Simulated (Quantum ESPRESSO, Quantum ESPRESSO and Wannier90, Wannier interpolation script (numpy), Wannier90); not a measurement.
# Co: Hall response under strain

How sensitive is the Hall response of Co to the lattice?

Program: Quantum ESPRESSO and Wannier90. Level of theory: PBE, plane waves, spinors with spin–orbit coupling; Wannier interpolation. Results are calculated unless marked as measured.

## Step 1: The structure

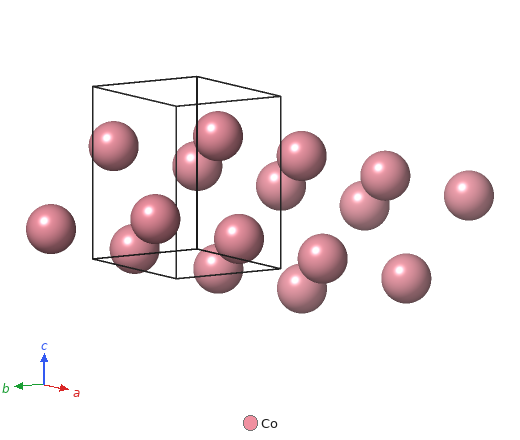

Start, viewed from a free direction; cobalt pink. 4×2×1 cells are drawn.

The cell is taken from the Crystallography Open Database. 

## Step 2: The state with spin–orbit coupling, Quantum ESPRESSO

Anomalous and spin Hall currents need spin–orbit coupling here, so the states are spinors from the start. The run fixes the density and the energy scale for the windows of the Wannier step. With the coupling on, the direction of the moments lowers the symmetry and decides which components may be finite.

Starting order: parallel moments, majority spin along (0.00, 0.00, 1.00).

Contents of scf.in:

```
&control
  calculation = 'scf', prefix = 'w', outdir = './tmp', pseudo_dir = './pseudo'
/
&system
  ibrav = 0, nat = 2, ntyp = 1
  ecutwfc = 82
  occupations = 'smearing', smearing = 'fd', degauss = 0.003675
  nbnd = 55
  noncolin = .true., lspinorb = .true.
  starting_magnetization(1) = 0.150, angle1(1) = 0.0000, angle2(1) = 0.0000
/
&electrons
  conv_thr = 1e-09, mixing_beta = 0.4, mixing_mode = 'plain', electron_maxstep = 100
/
CELL_PARAMETERS angstrom
 2.50740000 0.00000000 0.00000000
 -1.25370000 2.17147210 0.00000000
 0.00000000 0.00000000 4.06990000
ATOMIC_SPECIES
 Co 1.0 Co.upf
ATOMIC_POSITIONS crystal
 Co 0.33333333 0.66666667 0.25000000
 Co 0.66666667 0.33333333 0.75000000
K_POINTS automatic
 10 10 5 0 0 0
```

The run is started by

```console
$ OMP_NUM_THREADS=1 mpirun -n 4 pw.x -nk 4 -in scf.in > scf.out
```

What it wrote:

```text
[excerpt: banner, timings and solver notes left out]
Program PWSCF v.7.5 starts
     bravais-lattice index     =            0
     lattice parameter (alat)  =       4.7383  a.u.
     unit-cell volume          =     149.5403 (a.u.)^3
     number of atoms/cell      =            2
     number of atomic types    =            1
     number of electrons       =        34.00
     number of Kohn-Sham states=           55
[...]
Called by *egterg:
     Called by h_psi:
                                        0.00s GPU  (     446 calls)
     General routines
     Parallel routines
=------------------------------------------------------------------------------=
   JOB DONE.
=------------------------------------------------------------------------------=
=------------------------------------------------------------------------------=
   JOB DONE.
=------------------------------------------------------------------------------=
[key lines of the parts left out:]
total magnetization       =    -0.00     0.00     3.38 Bohr mag/cell
!    total energy              =    -612.06221400 Ry
the Fermi energy is    18.7296 ev
convergence has been achieved in  10 iterations
```

Run time: 52 s. Hardware: 4 MPI ranks of AMD EPYC 7R43, shared host; 3.4 min of CPU time.

Numbers from this step:

| Property | Result |
| --- | --- |
| Fermi energy | 18.73 eV |
| magnetization | 0, 0, 3.38 μB |
| absolute magnetization | 3.73 μB |

The run ends ferromagnetic, in the typed pattern.

## Step 3: Non-self-consistent run

This interface needs every point of a uniform mesh, without symmetry, and many empty states for the outer window.

Contents of nscf.in:

```
&control
  calculation = 'nscf', prefix = 'w', outdir = './tmp', pseudo_dir = './pseudo', verbosity = 'low'
/
&system
  ibrav = 0, nat = 2, ntyp = 1
  ecutwfc = 82
  occupations = 'smearing', smearing = 'fd', degauss = 0.003675
  nbnd = 90
  noncolin = .true., lspinorb = .true.
  starting_magnetization(1) = 0.150, angle1(1) = 0.0000, angle2(1) = 0.0000
  nosym = .true., noinv = .true.
/
&electrons
  conv_thr = 1e-09, mixing_beta = 0.4, mixing_mode = 'plain', electron_maxstep = 100, diago_full_acc = .true.
/
CELL_PARAMETERS angstrom
 2.50740000 0.00000000 0.00000000
 -1.25370000 2.17147210 0.00000000
 0.00000000 0.00000000 4.06990000
ATOMIC_SPECIES
 Co 1.0 Co.upf
ATOMIC_POSITIONS crystal
 Co 0.33333333 0.66666667 0.25000000
 Co 0.66666667 0.33333333 0.75000000
K_POINTS crystal
144
 0.0000000000 0.0000000000 0.0000000000 0.00694444
 0.0000000000 0.0000000000 0.2500000000 0.00694444
 0.0000000000 0.0000000000 0.5000000000 0.00694444
 ... (the rest of the uniform mesh)
```

The run is started by

```console
$ OMP_NUM_THREADS=1 mpirun -n 4 pw.x -nk 4 -in nscf.in > nscf.out
```

What it wrote:

```text
[excerpt: banner, timings and solver notes left out]
[banner, memory and clock lines left out]
     bravais-lattice index     =            0
     lattice parameter (alat)  =       4.7383  a.u.
     unit-cell volume          =     149.5403 (a.u.)^3
     number of atoms/cell      =            2
     number of atomic types    =            1
     number of electrons       =        34.00
     number of Kohn-Sham states=           90
     kinetic-energy cutoff     =      82.0000  Ry
     charge density cutoff     =     328.0000  Ry
     Exchange-correlation= PBE
[...]
Error in routine cdiaghg (266):
     S matrix not positive definite
 %%%%%%%%%%%%%%%%%%%%%%%%%%%%%%%%%%%%%%%%%%%%%%%%%%%%%%%%%%%%%%%%%%%%%%%%%%%%%%
     stopping ...
MPI_ABORT was invoked on rank 0 in communicator MPI_COMM_WORLD
  Errorcode: 266
NOTE: invoking MPI_ABORT causes Open MPI to kill all MPI processes.
You may or may not see output from other processes, depending on
exactly when Open MPI kills them.
"abort". This may have caused other processes in the application to be
terminated by signals sent by prterun (as reported here).
"abort". This may have caused other processes in the application to be
terminated by signals sent by prterun (as reported here).
```

The job ended after 15 s (4 MPI ranks).

The run ended with an error.

The Davidson solver's overlap matrix lost its positive definiteness, a known stop of this solver when many empty states are asked for; the log doesn't name the cause. The step is repeated with the slower conjugate-gradient solver.

## Step 4: Non-self-consistent run

The step is run again.

Changes to nscf.in since step 3:

```diff
@@ -13,3 +13,3 @@
 &electrons
-  conv_thr = 1e-09, mixing_beta = 0.4, mixing_mode = 'plain', electron_maxstep = 100, diago_full_acc = .true.
+  conv_thr = 1e-09, mixing_beta = 0.4, mixing_mode = 'plain', electron_maxstep = 100, diago_full_acc = .true., diagonalization = 'cg'
 /
```

What it wrote:

```text
[excerpt: banner, timings and solver notes left out]
[banner, memory and clock lines left out]
     bravais-lattice index     =            0
     lattice parameter (alat)  =       4.7383  a.u.
     unit-cell volume          =     149.5403 (a.u.)^3
     number of atoms/cell      =            2
     number of atomic types    =            1
     number of electrons       =        34.00
     number of Kohn-Sham states=           90
     kinetic-energy cutoff     =      82.0000  Ry
     charge density cutoff     =     328.0000  Ry
[...]
c_bands:  2 eigenvalues not converged
     c_bands:  3 eigenvalues not converged
     c_bands:  2 eigenvalues not converged
     c_bands:  2 eigenvalues not converged
     c_bands:  2 eigenvalues not converged
     c_bands:  2 eigenvalues not converged
     End of band structure calculation
     Number of k-points >= 100: set verbosity='high' to print the bands.
     the Fermi energy is    18.7271 ev
     (compare with:    18.7296 eV, computed in scf)
     XML data file, pseudopotentials, collected wavefunctions
                                        0.00s GPU  (  135601 calls)
                                        0.00s GPU  (  135601 calls)
```

Elapsed: 7.5 min, on 4 MPI ranks.

## Step 5: Overlaps, projections and spin matrices

Overlaps between neighbouring points give spreads and the position operator; the spin matrices serve the spin current.

Contents of pw2wan.in:

```
&inputpp
  outdir = './tmp', prefix = 'w', seedname = 'w'
  write_mmn = .true., write_amn = .true., write_spn = .true., spn_formatted = .true.
/
```

The run is started by

```console
$ OMP_NUM_THREADS=1 mpirun -n 4 pw2wannier90.x -in pw2wan.in > pw2wannier90.out
```

What it wrote:

```text
[excerpt: banner, timings and solver notes left out]
[banner, memory and clock lines left out]
     Reading nscf_save data
     ./tmp/w.save/
     IMPORTANT: XC functional enforced from input :
     Exchange-correlation= PBE
                           (   1   4   3   4   0   0   0)
     Any further DFT definition will be discarded
     Please, verify this is what you really want
     Reading collected, re-writing distributed wavefunctions
      Spin CASE ( non-collinear )
  Wannier mode is: standalone
  -----------------
  *** Reading nnkp
  -----------------
[...]
-0.000005    0.577353    0.405789  1  1  1    1.000000
[... cut ...]
  *** Compute  A projections
  Number of local k points =      144
  AMN calculated
  ---------------
  *** Compute  M
  ---------------
  Number of local k points =      144
  MMN calculated
  ------------------
  *** Compute  Spin
  ------------------
  Number of local k points =      144
  SPIN calculated
  *** Orbital terms are not computed
  *** SHC terms are not computed
  ----------------
  *** Write bands
  ----------------
  *** Plot info is not printed
  *** Parity info is not printed
  ------------
  *** Stop pp
  ------------
     Internal routines:
     Internal routines:
```

Run time: 58 s. Hardware: 4 MPI ranks; 3.8 min of CPU time.

## Step 6: Wannier90

The subspace is chosen for smoothness across the zone with the frozen states kept; with no localisation steps the functions are the projections of the trial orbitals on that subspace.

Contents of w.win:

```
num_wann = 36
num_bands = 74
exclude_bands = 1-16
dis_win_max = 65.72
dis_froz_max = 21.73
dis_num_iter = 100
dis_conv_tol = 1e-7
dis_mix_ratio = 0.8
num_iter = 0
conv_tol = 1e-6
conv_window = 4
num_print_cycles = 50
guiding_centres = true
spinors = true
spn_formatted = true
write_u_matrices = true
begin projections
f=0.333333,0.666667,0.250000:s;p;d
f=0.666667,0.333333,0.750000:s;p;d
end projections
begin unit_cell_cart
ang
 2.50740000 0.00000000 0.00000000
 -1.25370000 2.17147210 0.00000000
 0.00000000 0.00000000 4.06990000
end unit_cell_cart
begin atoms_frac
Co 0.33333333 0.66666667 0.25000000
Co 0.66666667 0.33333333 0.75000000
end atoms_frac
mp_grid = 6 6 4
begin kpoints
 0.0000000000 0.0000000000 0.0000000000
 0.0000000000 0.0000000000 0.2500000000
 0.0000000000 0.0000000000 0.5000000000
 ... (the rest of the uniform mesh)
end kpoints
```

The run is started by

```console
$ OMP_NUM_THREADS=1 mpirun -n 4 wannier90.x w > wannier90.out
```

What it wrote:

```text
[excerpt: banners, tables of k-points and intermediate centres left out]
                                    SYSTEM
                                    ------
                              Lattice Vectors (Ang)
                    a_1     2.507400   0.000000   0.000000
                    a_2    -1.253700   2.171472   0.000000
                    a_3     0.000000   0.000000   4.069900
                   Unit Cell Volume:      22.15958  (Ang^3)
                        Reciprocal-Space Vectors (Ang^-1)
                    b_1     2.505857   1.446757  -0.000000
[...]
 All done: wannier90 exiting
```

Numbers from this step:

| Quantity | Value |
| --- | --- |
| gauge-invariant spread | 20.08 Å² |
| diagonal spread | 0.01480 Å² |
| off-diagonal spread | 17.42 Å² |
| total spread | 37.51 Å² |

## Step 7: Berry-phase sums

The Berry curvature peaks sharply where spin–orbit coupling splits states near the Fermi energy, so the sum is repeated on finer meshes, and a temperature smooths the occupation step.

A script takes Wannier90's subspace and gauge as they are, with no iterations of its own, and reads the exact spin matrices. Pairs of states closer than 0.02 eV are damped in the spin and orbital sums (the key broadening serves the optics alone). Meshes are rounded to multiples of the Wannier mesh, and the results are averaged over the point group, which imposes its zeros and equalities. Vectors are given as (σ_yz, σ_zx, σ_xy). The axis is that of the majority spin, which the programs print as a positive magnetization (up less down electrons); the magnetic moment of electrons points against their spin, so papers that count along it give the other sign.

Contents of berry.in:

```
seed = w
model = wannier90
reduce_mesh = true
fermi_energy = 18.72958
temperature = 300
threads = 4
electrons = 18
moments = 0.000 -0.000 1.770  -0.000 0.000 1.770
meshes = 36 36 24  72 72 48  108 108 72
outer_window = 9.59 65.72
frozen_window = 9.59 21.73
broadening = 0.05
plane = -0.5 -0.5 -0.0  1 0 0  0 1 0
plane_points = 61
node_window = 0.2
node_mesh = 14
```

The run is started by

```console
$ python berry.py berry.in
```

What it wrote:

```text
Wannier interpolation of Berry-phase quantities

 bands 74, functions 36, k-points 144 (6 6 4), neighbours 8
 states in the outer window: 54 to 72; frozen: 20 to 24
 subspace: Omega_I = 20.0782 A^2 [...]; least singular value of the projections 2.57e-01; [...]; share on the trial orbitals 0.9777
 total spread 37.5110 A^2
   n      centre (A)                     spread (A^2)
   1    0.0000    1.4476    1.0175     1.7141
   2    0.0000    1.4476    1.0175     1.7197
   3    0.0000    1.4477    1.0175     1.7264
   4    0.0000    1.4477    1.0175     1.7423
   5    0.0000    1.4626    1.0175     1.6746
   6    0.0000    1.4771    1.0175     1.7002
[...]
sums are averaged over 24 operations of the point group (12 with time reversal)
 Fermi level of the model for 18 electrons at 300 K: 18.7428 eV (+13 meV from the typed one)
 model ready after 21 s

 anomalous Hall conductivity at the Fermi level (S/cm)
   mesh            T = 0: yz          zx          xy    |  T: yz          zx          xy       seconds   points summed
   36   36   24          0.0         0.0      -411.0  |         0.0         0.0      -424.9      31.5     31104
   72   72   48          0.0         0.0      -308.3  |         0.0         0.0      -496.3      21.7     19152
  108  108   72          0.0         0.0      -359.6  |         0.0         0.0      -474.0      62.7     53280
 mesh 36 36 24: spin Hall z:xy x:yz y:zx    -111.2    1372.2    -122.6; orbital    1640.0    2054.2    2039.9; Nernst   0.000   0.000  -0.051
 mesh 72 72 48: spin Hall z:xy x:yz y:zx    -115.9    1294.7    -108.3; orbital    1689.0    2047.5    1954.4; Nernst   0.000   0.000  -1.664
 mesh 108 108 72: spin Hall z:xy x:yz y:zx    -117.0    1296.2    -111.6; orbital    1671.3    2046.2    1980.3; Nernst   0.000   0.000   0.189
 largest part removed by the averaging on the shifted mesh 36 36 24 (noise of model and mesh): ahc 28, shc 112, ohc 48

 at the Fermi level, T = 300 K: states below 18.000, density of states 1.805 /eV a cell
 anomalous Nernst conductivity yz zx xy (A/(m K)):     0.000     0.000     0.189
 plasma energies xx yy zz (eV):    6.093    6.093    6.333
 spin moment of the model (muB):    0.000    0.000    3.305
 orbital moment about the atoms (muB):   0.0000   0.0000   0.1887
 spin Hall conductivity ((hbar/e) S/cm); rows current, columns field
   x         0.0        0.0        0.0
             0.0        0.0     1296.2
             0.0      111.6        0.0
   y         0.0        0.0    -1296.2
             0.0        0.0        0.0
          -111.6        0.0        0.0
   z         0.0     -117.0        0.0
           117.0        0.0        0.0
             0.0        0.0        0.0
 orbital (atom-centred) Hall conductivity ((hbar/e) S/cm); rows current, columns field
   x         0.0        0.0        0.0
             0.0        0.0     2046.2
             0.0    -1980.3        0.0
   y         0.0        0.0    -2046.2
             0.0        0.0        0.0
          1980.3        0.0        0.0
   z         0.0     1671.3        0.0
         -1671.3        0.0        0.0
             0.0        0.0        0.0
[...]
curvature map on 61 x 61 points: largest |Omega| x y z (A^2)        0.0        0.0        5.0

 touching points of neighbouring bands within 0.2 eV: 40 found (10 s; the search isn't exhaustive)
    k (fractional)              lower band  E-EF (eV)  Chern number
  -0.0658  -0.0658  -0.2158       20       0.093 line or unresolved
   0.0114   0.0043  -0.0034       20      -0.143 line or unresolved
   0.4108  -0.0591  -0.4504       18       0.135 line or unresolved
  -0.0591   0.4108  -0.4504       18       0.135 line or unresolved
  -0.3213   0.0000  -0.4872       18      -0.106 line or unresolved
   0.0000  -0.3214  -0.4872       18      -0.106 line or unresolved
   0.0653   0.0993   0.0000       20      -0.186 line or unresolved
  -0.3213   0.3213   0.4872       18      -0.106 line or unresolved
   0.3214  -0.3214   0.4872       18      -0.106 line or unresolved
   0.4434   0.0000  -0.4968       16       0.006 line or unresolved
   0.0000   0.4434  -0.4968       16       0.006       +1
   0.0710   0.0946   0.0000       20      -0.183 line or unresolved
  -0.3214   0.0000   0.4872       18      -0.106 line or unresolved
   0.0000  -0.3213   0.4872       18      -0.106 line or unresolved
  -0.4108   0.3518  -0.4504       18       0.135 line or unresolved
   0.3517  -0.4108  -0.4504       18       0.135 line or unresolved
   0.0658   0.0658   0.2158       20       0.093 line or unresolved
   0.1643  -0.1004   0.0000       20      -0.187 line or unresolved
  -0.1004   0.1643   0.0000       20      -0.187 line or unresolved
  -0.4108   0.0591   0.4504       18       0.135 line or unresolved
   0.0591  -0.4108   0.4504       18       0.135 line or unresolved
   0.1650  -0.0976   0.0000       20      -0.185 line or unresolved
  -0.0976   0.1650   0.0000       20      -0.185 line or unresolved
  -0.0658   0.1317   0.2158       20       0.093 line or unresolved
   0.1317  -0.0658   0.2158       20       0.093 line or unresolved
  -0.1662   0.0755   0.0000       20      -0.181 line or unresolved
   0.0750  -0.1661   0.0000       20      -0.181 line or unresolved
  -0.0725  -0.0933   0.0000       20      -0.182 line or unresolved
  -0.0933  -0.0725   0.0000       20      -0.182 line or unresolved
  -0.3214   0.3214  -0.4872       18      -0.106 line or unresolved
   0.3213  -0.3213  -0.4872       18      -0.106 line or unresolved
   0.0658  -0.1317   0.2158       20       0.093 line or unresolved
  -0.1317   0.0658   0.2158       20       0.093 line or unresolved
   0.3518  -0.4108   0.4504       18       0.135 line or unresolved
  -0.4108   0.3517   0.4504       18       0.135 line or unresolved
   0.0658   0.0658  -0.2158       20       0.093 line or unresolved
  -0.1034  -0.0599   0.0000       20      -0.190 line or unresolved
  -0.0599  -0.1034   0.0000       20      -0.190 line or unresolved
  -0.0033   0.0233   0.0000       21      -0.072 line or unresolved
  -0.2404   0.3499  -0.5000       17      -0.177 line or unresolved

 done after 155 s
```

Elapsed: 2.6 min, on 4 threads; peak memory 0.58 GiB; 8.6 min of CPU time.

The model could not be held against a path, so its sums are not taken as properties.

Read from the output:

```yaml
least_singular_value_of_the_projections: 0.2572
```

## Step 8: Self-consistent run, Quantum ESPRESSO

The cell is changed (volume strain -0.060, counted from the unstrained cell), and the chain is run anew.

Starting order: parallel moments, majority spin along (0.00, 0.00, 1.00).

The cell differs from the one that the last finished run ended in (a 2.507 → 2.456 Å, b 2.507 → 2.456 Å, c 4.070 → 3.987 Å).

Changes to scf.in since step 2:

```diff
@@ -15,5 +15,5 @@
 CELL_PARAMETERS angstrom
- 2.50740000 0.00000000 0.00000000
- -1.25370000 2.17147210 0.00000000
- 0.00000000 0.00000000 4.06990000
+ 2.45621421 0.00000000 0.00000000
+ -1.22810710 2.12714390 0.00000000
+ 0.00000000 0.00000000 3.98681750
 ATOMIC_SPECIES
```

The run is started by

```console
$ OMP_NUM_THREADS=1 mpirun -n 4 pw.x -nk 4 -in scf.in > scf.out
```

What it wrote:

```text
[excerpt: banner, timings and solver notes left out]
[banner, memory and clock lines left out]
     bravais-lattice index     =            0
     lattice parameter (alat)  =       4.6416  a.u.
     unit-cell volume          =     140.5679 (a.u.)^3
     number of atoms/cell      =            2
     number of atomic types    =            1
     number of electrons       =        34.00
[...]
xc contribution           =    -112.19164871 Ry
     ewald contribution        =    -404.50896224 Ry
     total magnetization       =     0.00     0.00     3.29 Bohr mag/cell
     absolute magnetization    =     3.62 Bohr mag/cell
     convergence has been achieved in  11 iterations
     XML data file, charge density, pseudopotentials, collected wavefunctions
                                        0.00s GPU  (     446 calls)
                                        0.00s GPU  (     446 calls)
[key lines of the parts left out:]
!    total energy              =    -612.05961701 Ry
the Fermi energy is    20.1550 ev
```

It took 59 s on 4 MPI ranks; 3.9 min of CPU time.

Read from the output:

```
Fermi energy           : 20.16 eV
magnetization          : 0, 0, 3.29 μB
absolute magnetization : 3.62 μB
```

The run ends ferromagnetic, in the typed pattern.

(Part 1 of 2 ends here.)

[Logs and program files are shortened in this print: banners, set-up blocks, solver, clock and traceback lines can be left out without a mark of their own.]

[Logs are printed without paths, hosts, clocks, repeated set-up lines and the standing remarks that a program may print on its own settings, such as how far it seeks lower states.]

[Hosts, paths, dates, database ids (printed as entryN), source tags and the programs' standing remarks are cut or masked in the printed files.]

[Where a cell is said to come from a database of computed structures, the database is the Materials Project.]

[Lattice constants of own cells that a recipe calls measured were typed without a cited source.]
